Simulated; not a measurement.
**AlO (quartet): PBE, BLYP, r2SCAN, B97M-V, PBE0, B3LYP over vertical spin and charge gaps, def2-QZVPP**

How well do these functionals follow the top wave-function level for AlO (quartet) over vertical spin and charge gaps?

Program: an electronic-structure code, Gaussian basis. Level of theory: def2-QZVPP, all electrons in the functionals. These are calculated values, not measurements.

The runs, in order: PBE, BLYP, r2SCAN, B97M-V, PBE0, B3LYP, at charge 0, quartet; charge 0, doublet; charge 0, sextet; charge 1, triplet; charge 1, quintet.

**1. The system**

The geometry is a PBE0/def2-TZVP stationary point (not a proven minimum).

2 atoms, charge 0, spin multiplicity 4.

Atoms are counted from 1 here; the program's logs count them from 0.

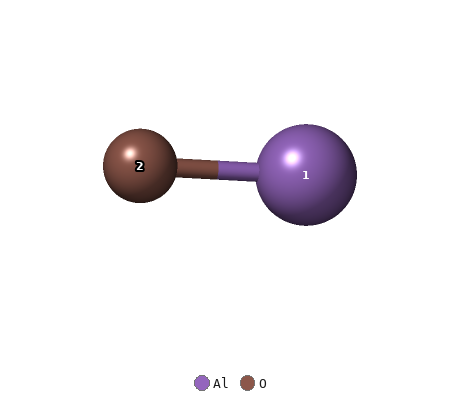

The structure; aluminium purple, oxygen brown; atoms are numbered from 1 in the order of the file.

No dispersion term is added; B97M-V holds VV10 nonlocal correlation. B3LYP takes the VWN-RPA correlation.

The geometry shown and the zero of energy belong to the point charge 0, quartet. The yardstick, UCCSD(T), and other wave-function levels (R restricted, U unrestricted, valence and pair active spaces) come from earlier runs.

**2. PBE, charge 0, quartet**

in.yaml

```yaml
crystal:
  periodic: [false, false, false]
  atoms:
    - {symbol: Al, position_ang: [0.000000, 0.000000, 0.000000]}
    - {symbol: O, position_ang: [0.000000, 0.000000, 1.784100]}
basis:
  gaussian: {orbitals: "def2-QZVPP.json"}
magnetization: {spin_polarized: true, initial_magnetization: 3}
hamiltonian: {xc: {name: PBE}}
output: {orbitals: {seedname: orbitals}}
```

Launch:

```
dft run in.yaml --threads 1 --pin off --events-out ev --progress --plain --max-ram 2393MiB
```

The program printed (excerpt; [...] marks lines left out):

```text
Functional definition: PBE
  name "PBE"
  cite "Perdew, Burke & Ernzerhof, Phys. Rev. Lett. 77, 3865 (1996) doi:10.1103/PhysRevLett.77.3865"
  parent pbe
[...]
524 factors; their error is unknown
[...]
mean field -8634.83630228 eV, -317.3243812065 hartree, gradient 4.8e-6 eV, S^2 3.753395; 10 other end points of the search recorded, 0 dependent functions left out
reference -8634.83634516 eV, -317.3243827822 hartree; 12, 9 occupied and 115, 118 virtual orbitals, 524 factors
Total energy: -8634.83634516 eV, -317.3243827822 hartree
```

Wall time 14 s (1 thread of Arm Neoverse V1, shared host).

From the report: ⟨S²⟩ of the determinant 3.753 (pure quartet: 3.75).

**3. PBE, charge 0, doublet**

Changes to in.yaml since step 2:

```diff
@@ -7,3 +7,3 @@
   gaussian: {orbitals: "def2-QZVPP.json"}
-magnetization: {spin_polarized: true, initial_magnetization: 3}
+magnetization: {spin_polarized: true, initial_magnetization: 1}
 hamiltonian: {xc: {name: PBE}}
```

Launched as before.

The program printed (excerpt; [...] marks lines left out):

```text
Functional definition: PBE
  name "PBE"
  cite "Perdew, Burke & Ernzerhof, Phys. Rev. Lett. 77, 3865 (1996) doi:10.1103/PhysRevLett.77.3865"
  parent pbe
[...]
524 factors; their error is unknown
[...]
mean field -8638.22579089 eV, -317.4489426154 hartree, gradient 2.3e-5 eV, S^2 0.757277; 4 other end points of the search recorded, 0 dependent functions left out
reference -8638.22582895 eV, -317.4489440143 hartree; 11, 10 occupied and 116, 117 virtual orbitals, 524 factors
Total energy: -8638.22582895 eV, -317.4489440143 hartree
```

Run time: 5.5 s. Hardware: 1 thread of Arm Neoverse V1, shared host.

From the report: ⟨S²⟩ of the determinant 0.757 (pure doublet: 0.75).

From charge 0, quartet: -327.0 kJ/mol.

**4. PBE, charge 0, sextet**

Changes to in.yaml since step 3:

```diff
@@ -7,3 +7,3 @@
   gaussian: {orbitals: "def2-QZVPP.json"}
-magnetization: {spin_polarized: true, initial_magnetization: 1}
+magnetization: {spin_polarized: true, initial_magnetization: 5}
 hamiltonian: {xc: {name: PBE}}
```

Launched as before.

The program printed (excerpt; [...] marks lines left out):

```text
Functional definition: PBE
  name "PBE"
  cite "Perdew, Burke & Ernzerhof, Phys. Rev. Lett. 77, 3865 (1996) doi:10.1103/PhysRevLett.77.3865"
  parent pbe
[...]
524 factors; their error is unknown
[...]
mean field -8628.87648325 eV, -317.1053618967 hartree, gradient 5.6e-6 eV, S^2 8.752876; 1 other end points of the search recorded, 0 dependent functions left out
reference -8628.87652536 eV, -317.1053634443 hartree; 13, 8 occupied and 114, 119 virtual orbitals, 524 factors
Total energy: -8628.87652536 eV, -317.1053634443 hartree
```

It took 2.6 s on 1 thread of Arm Neoverse V1, shared host.

From the report: ⟨S²⟩ of the determinant 8.753 (pure sextet: 8.75).

From charge 0, quartet: +575.0 kJ/mol.

**5. PBE, charge 1, triplet**

Changes to in.yaml since step 4:

```diff
@@ -7,3 +7,4 @@
   gaussian: {orbitals: "def2-QZVPP.json"}
-magnetization: {spin_polarized: true, initial_magnetization: 5}
+total_charge: 1
+magnetization: {spin_polarized: true, initial_magnetization: 2}
 hamiltonian: {xc: {name: PBE}}
```

Same command.

The program printed (excerpt; [...] marks lines left out):

```text
Functional definition: PBE
  name "PBE"
  cite "Perdew, Burke & Ernzerhof, Phys. Rev. Lett. 77, 3865 (1996) doi:10.1103/PhysRevLett.77.3865"
  parent pbe
[...]
524 factors; their error is unknown
[...]
mean field -8628.44003008 eV, -317.0893225389 hartree, gradient 3.9e-5 eV, S^2 2.004774; 5 other end points of the search recorded, 0 dependent functions left out
reference -8628.44006567 eV, -317.0893238465 hartree; 11, 9 occupied and 116, 118 virtual orbitals, 524 factors
Total energy: -8628.44006567 eV, -317.0893238465 hartree
```

Run time: 6 s. Hardware: 1 thread of Arm Neoverse V1, shared host.

From the report: ⟨S²⟩ of the determinant 2.005 (pure triplet: 2.00).

From charge 0, quartet: +617.1 kJ/mol.

**6. PBE, charge 1, quintet**

Changes to in.yaml since step 5:

```diff
@@ -8,3 +8,3 @@
 total_charge: 1
-magnetization: {spin_polarized: true, initial_magnetization: 2}
+magnetization: {spin_polarized: true, initial_magnetization: 4}
 hamiltonian: {xc: {name: PBE}}
```

The command is unchanged.

The program printed (excerpt; [...] marks lines left out):

```text
Functional definition: PBE
  name "PBE"
  cite "Perdew, Burke & Ernzerhof, Phys. Rev. Lett. 77, 3865 (1996) doi:10.1103/PhysRevLett.77.3865"
  parent pbe
[...]
524 factors; their error is unknown
[...]
mean field -8622.53727159 eV, -316.8724001651 hartree, gradient 3.6e-5 eV, S^2 6.002903; 3 other end points of the search recorded, 0 dependent functions left out
reference -8622.53731942 eV, -316.8724019228 hartree; 12, 8 occupied and 115, 119 virtual orbitals, 524 factors
Total energy: -8622.53731942 eV, -316.8724019228 hartree
```

Wall time 3.2 s (1 thread of Arm Neoverse V1, shared host).

From the report: ⟨S²⟩ of the determinant 6.003 (pure quintet: 6.00).

From charge 0, quartet: +1186.7 kJ/mol.

**7. BLYP, charge 0, quartet**

in.yaml

```yaml
crystal:
  periodic: [false, false, false]
  atoms:
    - {symbol: Al, position_ang: [0.000000, 0.000000, 0.000000]}
    - {symbol: O, position_ang: [0.000000, 0.000000, 1.784100]}
basis:
  gaussian: {orbitals: "def2-QZVPP.json"}
magnetization: {spin_polarized: true, initial_magnetization: 3}
hamiltonian: {xc: {name: BLYP}}
```

Same command.

The program printed (excerpt; [...] marks lines left out):

```text
Functional definition: BLYP
  name "BLYP"
  cite "Becke, Phys. Rev. A 38, 3098 (1988) doi:10.1103/PhysRevA.38.3098"
  cite "Lee, Yang & Parr, Phys. Rev. B 37, 785 (1988) doi:10.1103/PhysRevB.37.785"
[...]
524 factors; their error is unknown
[...]
mean field -8640.66363871 eV, -317.5385318703 hartree, gradient 2.2e-5 eV, S^2 3.753962; 10 other end points of the search recorded, 0 dependent functions left out
reference -8640.66389212 eV, -317.5385411829 hartree; 12, 9 occupied and 115, 118 virtual orbitals, 524 factors
Total energy: -8640.66389212 eV, -317.5385411829 hartree
```

Wall time 15 s (1 thread of Arm Neoverse V1, shared host).

From the report: ⟨S²⟩ of the determinant 3.754 (pure quartet: 3.75).

**8. BLYP, charge 0, doublet**

Changes to in.yaml since step 7:

```diff
@@ -7,3 +7,3 @@
   gaussian: {orbitals: "def2-QZVPP.json"}
-magnetization: {spin_polarized: true, initial_magnetization: 3}
+magnetization: {spin_polarized: true, initial_magnetization: 1}
 hamiltonian: {xc: {name: BLYP}}
```

Launched as before.

The program printed (excerpt; [...] marks lines left out):

```text
Functional definition: BLYP
  name "BLYP"
  cite "Becke, Phys. Rev. A 38, 3098 (1988) doi:10.1103/PhysRevA.38.3098"
  cite "Lee, Yang & Parr, Phys. Rev. B 37, 785 (1988) doi:10.1103/PhysRevB.37.785"
[...]
524 factors; their error is unknown
[...]
mean field -8644.24118057 eV, -317.6700041088 hartree, gradient 3.9e-6 eV, S^2 0.756276; 4 other end points of the search recorded, 0 dependent functions left out
reference -8644.24143181 eV, -317.6700133416 hartree; 11, 10 occupied and 116, 117 virtual orbitals, 524 factors
Total energy: -8644.24143181 eV, -317.6700133416 hartree
```

Wall time 6 s (1 thread of Arm Neoverse V1, shared host).

From the report: ⟨S²⟩ of the determinant 0.756 (pure doublet: 0.75).

From charge 0, quartet: -345.2 kJ/mol.

**9. BLYP, charge 0, sextet**

Changes to in.yaml since step 8:

```diff
@@ -7,3 +7,3 @@
   gaussian: {orbitals: "def2-QZVPP.json"}
-magnetization: {spin_polarized: true, initial_magnetization: 1}
+magnetization: {spin_polarized: true, initial_magnetization: 5}
 hamiltonian: {xc: {name: BLYP}}
```

Same command.

The program printed (excerpt; [...] marks lines left out):

```text
Functional definition: BLYP
  name "BLYP"
  cite "Becke, Phys. Rev. A 38, 3098 (1988) doi:10.1103/PhysRevA.38.3098"
  cite "Lee, Yang & Parr, Phys. Rev. B 37, 785 (1988) doi:10.1103/PhysRevB.37.785"
[...]
524 factors; their error is unknown
[...]
mean field -8634.42604899 eV, -317.3093046760 hartree, gradient 7.7e-5 eV, S^2 8.753025; 1 other end points of the search recorded, 0 dependent functions left out
reference -8634.42630871 eV, -317.3093142209 hartree; 13, 8 occupied and 114, 119 virtual orbitals, 524 factors
Total energy: -8634.42630871 eV, -317.3093142209 hartree
```

Run time: 2.8 s. Hardware: 1 thread of Arm Neoverse V1, shared host.

From the report: ⟨S²⟩ of the determinant 8.753 (pure sextet: 8.75).

From charge 0, quartet: +601.8 kJ/mol.

**10. BLYP, charge 1, triplet**

Changes to in.yaml since step 9:

```diff
@@ -7,3 +7,4 @@
   gaussian: {orbitals: "def2-QZVPP.json"}
-magnetization: {spin_polarized: true, initial_magnetization: 5}
+total_charge: 1
+magnetization: {spin_polarized: true, initial_magnetization: 2}
 hamiltonian: {xc: {name: BLYP}}
```

Launched as before.

The program printed (excerpt; [...] marks lines left out):

```text
Functional definition: BLYP
  name "BLYP"
  cite "Becke, Phys. Rev. A 38, 3098 (1988) doi:10.1103/PhysRevA.38.3098"
  cite "Lee, Yang & Parr, Phys. Rev. B 37, 785 (1988) doi:10.1103/PhysRevB.37.785"
[...]
524 factors; their error is unknown
[...]
mean field -8634.52138078 eV, -317.3128080548 hartree, gradient 6.5e-6 eV, S^2 2.005079; 6 other end points of the search recorded, 0 dependent functions left out
reference -8634.52162791 eV, -317.3128171369 hartree; 11, 9 occupied and 116, 118 virtual orbitals, 524 factors
Total energy: -8634.52162791 eV, -317.3128171369 hartree
```

It took 6 s on 1 thread of Arm Neoverse V1, shared host.

From the report: ⟨S²⟩ of the determinant 2.005 (pure triplet: 2.00).

From charge 0, quartet: +592.6 kJ/mol.

**11. BLYP, charge 1, quintet**

Changes to in.yaml since step 10:

```diff
@@ -8,3 +8,3 @@
 total_charge: 1
-magnetization: {spin_polarized: true, initial_magnetization: 2}
+magnetization: {spin_polarized: true, initial_magnetization: 4}
 hamiltonian: {xc: {name: BLYP}}
```

Launched as before.

The program printed (excerpt; [...] marks lines left out):

```text
Functional definition: BLYP
  name "BLYP"
  cite "Becke, Phys. Rev. A 38, 3098 (1988) doi:10.1103/PhysRevA.38.3098"
  cite "Lee, Yang & Parr, Phys. Rev. B 37, 785 (1988) doi:10.1103/PhysRevB.37.785"
[...]
524 factors; their error is unknown
[...]
mean field -8628.39349631 eV, -317.0876124544 hartree, gradient 6.0e-5 eV, S^2 6.003035; 3 other end points of the search recorded, 0 dependent functions left out
reference -8628.39376030 eV, -317.0876221558 hartree; 12, 8 occupied and 115, 119 virtual orbitals, 524 factors
Total energy: -8628.39376030 eV, -317.0876221558 hartree
```

Wall time 3.5 s (1 thread of Arm Neoverse V1, shared host).

From the report: ⟨S²⟩ of the determinant 6.003 (pure quintet: 6.00).

From charge 0, quartet: +1183.9 kJ/mol.

**12. r2SCAN, charge 0, quartet**

in.yaml

```yaml
crystal:
  periodic: [false, false, false]
  atoms:
    - {symbol: Al, position_ang: [0.000000, 0.000000, 0.000000]}
    - {symbol: O, position_ang: [0.000000, 0.000000, 1.784100]}
basis:
  gaussian: {orbitals: "def2-QZVPP.json"}
magnetization: {spin_polarized: true, initial_magnetization: 3}
hamiltonian: {xc: {name: r2SCAN}}
```

Same command.

The program printed (excerpt; [...] marks lines left out):

```text
Functional definition: r2SCAN
  name "r2SCAN"
  cite "Furness, Kaplan, Ning, Perdew & Sun, J. Phys. Chem. Lett. 11, 8208 (2020) doi:10.1021/acs.jpclett.0c02405"
  cite "Furness, Kaplan, Ning, Perdew & Sun, J. Phys. Chem. Lett. 11, 9248 (2020) doi:10.1021/acs.jpclett.0c03077"
  parent r2scan
[...]
524 factors; their error is unknown
[...]
mean field -8639.04871180 eV, -317.4791844013 hartree, gradient 8.0e-6 eV, S^2 3.756768; 5 other end points of the search recorded, 0 dependent functions left out
reference -8639.04873267 eV, -317.4791851681 hartree; 12, 9 occupied and 115, 118 virtual orbitals, 524 factors
Total energy: -8639.04873267 eV, -317.4791851681 hartree
```

Wall time 22 s (1 thread of Arm Neoverse V1, shared host).

From the report: ⟨S²⟩ of the determinant 3.757 (pure quartet: 3.75).

**13. r2SCAN, charge 0, doublet**

Changes to in.yaml since step 12:

```diff
@@ -7,3 +7,3 @@
   gaussian: {orbitals: "def2-QZVPP.json"}
-magnetization: {spin_polarized: true, initial_magnetization: 3}
+magnetization: {spin_polarized: true, initial_magnetization: 1}
 hamiltonian: {xc: {name: r2SCAN}}
```

Same command.

The program printed (excerpt; [...] marks lines left out):

```text
Functional definition: r2SCAN
  name "r2SCAN"
  cite "Furness, Kaplan, Ning, Perdew & Sun, J. Phys. Chem. Lett. 11, 8208 (2020) doi:10.1021/acs.jpclett.0c02405"
  cite "Furness, Kaplan, Ning, Perdew & Sun, J. Phys. Chem. Lett. 11, 9248 (2020) doi:10.1021/acs.jpclett.0c03077"
  parent r2scan
[...]
524 factors; their error is unknown
[...]
mean field -8642.01222568 eV, -317.5880915273 hartree, gradient 5.9e-6 eV, S^2 0.772175; 4 other end points of the search recorded, 0 dependent functions left out
reference -8642.01224304 eV, -317.5880921655 hartree; 11, 10 occupied and 116, 117 virtual orbitals, 524 factors
Total energy: -8642.01224304 eV, -317.5880921655 hartree
```

Wall time 13 s (1 thread of Arm Neoverse V1, shared host).

From the report: ⟨S²⟩ of the determinant 0.772 (pure doublet: 0.75).

From charge 0, quartet: -285.9 kJ/mol.

**14. r2SCAN, charge 0, sextet**

Changes to in.yaml since step 13:

```diff
@@ -7,3 +7,3 @@
   gaussian: {orbitals: "def2-QZVPP.json"}
-magnetization: {spin_polarized: true, initial_magnetization: 1}
+magnetization: {spin_polarized: true, initial_magnetization: 5}
 hamiltonian: {xc: {name: r2SCAN}}
```

The command is unchanged.

The program printed (excerpt; [...] marks lines left out):

```text
Functional definition: r2SCAN
  name "r2SCAN"
  cite "Furness, Kaplan, Ning, Perdew & Sun, J. Phys. Chem. Lett. 11, 8208 (2020) doi:10.1021/acs.jpclett.0c02405"
  cite "Furness, Kaplan, Ning, Perdew & Sun, J. Phys. Chem. Lett. 11, 9248 (2020) doi:10.1021/acs.jpclett.0c03077"
  parent r2scan
[...]
524 factors; their error is unknown
[...]
mean field -8633.40765992 eV, -317.2718795683 hartree, gradient 6.7e-5 eV, S^2 8.755654; 1 other end points of the search recorded, 0 dependent functions left out
reference -8633.40768085 eV, -317.2718803372 hartree; 13, 8 occupied and 114, 119 virtual orbitals, 524 factors
Total energy: -8633.40768085 eV, -317.2718803372 hartree
```

Run time: 5.5 s. Hardware: 1 thread of Arm Neoverse V1, shared host.

From the report: ⟨S²⟩ of the determinant 8.756 (pure sextet: 8.75).

From charge 0, quartet: +544.3 kJ/mol.

**15. r2SCAN, charge 1, triplet**

Changes to in.yaml since step 14:

```diff
@@ -7,3 +7,4 @@
   gaussian: {orbitals: "def2-QZVPP.json"}
-magnetization: {spin_polarized: true, initial_magnetization: 5}
+total_charge: 1
+magnetization: {spin_polarized: true, initial_magnetization: 2}
 hamiltonian: {xc: {name: r2SCAN}}
```

Launched as before.

The program printed (excerpt; [...] marks lines left out):

```text
Functional definition: r2SCAN
  name "r2SCAN"
  cite "Furness, Kaplan, Ning, Perdew & Sun, J. Phys. Chem. Lett. 11, 8208 (2020) doi:10.1021/acs.jpclett.0c02405"
  cite "Furness, Kaplan, Ning, Perdew & Sun, J. Phys. Chem. Lett. 11, 9248 (2020) doi:10.1021/acs.jpclett.0c03077"
  parent r2scan
[...]
524 factors; their error is unknown
[...]
mean field -8632.53006828 eV, -317.2396286701 hartree, gradient 6.9e-5 eV, S^2 2.009665; 0 other end points of the search recorded, 0 dependent functions left out
reference -8632.53008008 eV, -317.2396291039 hartree; 11, 9 occupied and 116, 118 virtual orbitals, 524 factors
Total energy: -8632.53008008 eV, -317.2396291039 hartree
```

It took 4.7 s on 1 thread of Arm Neoverse V1, shared host.

From the report: ⟨S²⟩ of the determinant 2.010 (pure triplet: 2.00).

From charge 0, quartet: +629.0 kJ/mol.

**16. r2SCAN, charge 1, quintet**

Changes to in.yaml since step 15:

```diff
@@ -8,3 +8,3 @@
 total_charge: 1
-magnetization: {spin_polarized: true, initial_magnetization: 2}
+magnetization: {spin_polarized: true, initial_magnetization: 4}
 hamiltonian: {xc: {name: r2SCAN}}
```

Same command.

The program printed (excerpt; [...] marks lines left out):

```text
Functional definition: r2SCAN
  name "r2SCAN"
  cite "Furness, Kaplan, Ning, Perdew & Sun, J. Phys. Chem. Lett. 11, 8208 (2020) doi:10.1021/acs.jpclett.0c02405"
  cite "Furness, Kaplan, Ning, Perdew & Sun, J. Phys. Chem. Lett. 11, 9248 (2020) doi:10.1021/acs.jpclett.0c03077"
  parent r2scan
[...]
524 factors; their error is unknown
[...]
mean field -8626.97720592 eV, -317.0355647425 hartree, gradient 6.8e-5 eV, S^2 6.005644; 3 other end points of the search recorded, 0 dependent functions left out
reference -8626.97722340 eV, -317.0355653848 hartree; 12, 8 occupied and 115, 119 virtual orbitals, 524 factors
Total energy: -8626.97722340 eV, -317.0355653848 hartree
```

It took 7.5 s on 1 thread of Arm Neoverse V1, shared host.

From the report: ⟨S²⟩ of the determinant 6.006 (pure quintet: 6.00).

From charge 0, quartet: +1164.7 kJ/mol.

**17. B97M-V, charge 0, quartet**

in.yaml

```yaml
crystal:
  periodic: [false, false, false]
  atoms:
    - {symbol: Al, position_ang: [0.000000, 0.000000, 0.000000]}
    - {symbol: O, position_ang: [0.000000, 0.000000, 1.784100]}
basis:
  gaussian: {orbitals: "def2-QZVPP.json"}
magnetization: {spin_polarized: true, initial_magnetization: 3}
hamiltonian: {xc: {name: B97M-V}}
```

The command is unchanged.

The program printed (excerpt; [...] marks lines left out):

```text
Functional definition: B97M-V
  name "B97M-V"
  cite "Mardirossian & Head-Gordon, J. Chem. Phys. 142, 074111 (2015) doi:10.1063/1.4907719"
  cite "Becke, J. Chem. Phys. 107, 8554 (1997) doi:10.1063/1.475007"
  cite "Vydrov & Van Voorhis, J. Chem. Phys. 133, 244103 (2010) doi:10.1063/1.3521275"
  # Of w^i u^j: cxij and so on, Table III.
[...]
  gx(w, u) = cx00 + cx01*u + cx02*u^2 + (cx10 + cx11*u)*w
[...]
  gos(w, u) = cos00 + cos01*u + cos03*u^3 + cos10*w + cos32*w^3*u^2
[...]
      + integral(e_c_pw_mod_opposite_spin*gos(b97_w_opposite, b97_u_opposite)) + vv10(b, c)
524 factors; their error is unknown
[...]
mean field -8638.18027590 eV, -317.4472699705 hartree, gradient 1.8e-5 eV, S^2 3.755629; 8 other end points of the search recorded, 0 dependent functions left out
reference -8638.18033627 eV, -317.4472721889 hartree; 12, 9 occupied and 115, 118 virtual orbitals, 524 factors
Total energy: -8638.18033627 eV, -317.4472721889 hartree
```

Run time: 30 s. Hardware: 1 thread of Arm Neoverse V1, shared host; peak memory 0.28 GiB.

From the report: ⟨S²⟩ of the determinant 3.756 (pure quartet: 3.75).

**18. B97M-V, charge 0, doublet**

Changes to in.yaml since step 17:

```diff
@@ -7,3 +7,3 @@
   gaussian: {orbitals: "def2-QZVPP.json"}
-magnetization: {spin_polarized: true, initial_magnetization: 3}
+magnetization: {spin_polarized: true, initial_magnetization: 1}
 hamiltonian: {xc: {name: B97M-V}}
```

Launched as before.

The program printed (excerpt; [...] marks lines left out):

```text
Functional definition: B97M-V
  name "B97M-V"
  cite "Mardirossian & Head-Gordon, J. Chem. Phys. 142, 074111 (2015) doi:10.1063/1.4907719"
  cite "Becke, J. Chem. Phys. 107, 8554 (1997) doi:10.1063/1.475007"
  cite "Vydrov & Van Voorhis, J. Chem. Phys. 133, 244103 (2010) doi:10.1063/1.3521275"
  # Of w^i u^j: cxij and so on, Table III.
[...]
  gx(w, u) = cx00 + cx01*u + cx02*u^2 + (cx10 + cx11*u)*w
[...]
  gos(w, u) = cos00 + cos01*u + cos03*u^3 + cos10*w + cos32*w^3*u^2
[...]
      + integral(e_c_pw_mod_opposite_spin*gos(b97_w_opposite, b97_u_opposite)) + vv10(b, c)
524 factors; their error is unknown
[...]
mean field -8641.35311161 eV, -317.5638695320 hartree, gradient 7.5e-6 eV, S^2 0.764112; 4 other end points of the search recorded, 0 dependent functions left out
reference -8641.35316653 eV, -317.5638715505 hartree; 11, 10 occupied and 116, 117 virtual orbitals, 524 factors
Total energy: -8641.35316653 eV, -317.5638715505 hartree
```

Wall time 31 s (1 thread of Arm Neoverse V1, shared host); peak memory 0.28 GiB.

From the report: ⟨S²⟩ of the determinant 0.764 (pure doublet: 0.75).

From charge 0, quartet: -306.1 kJ/mol.

(Part 1 of 2 ends here.)
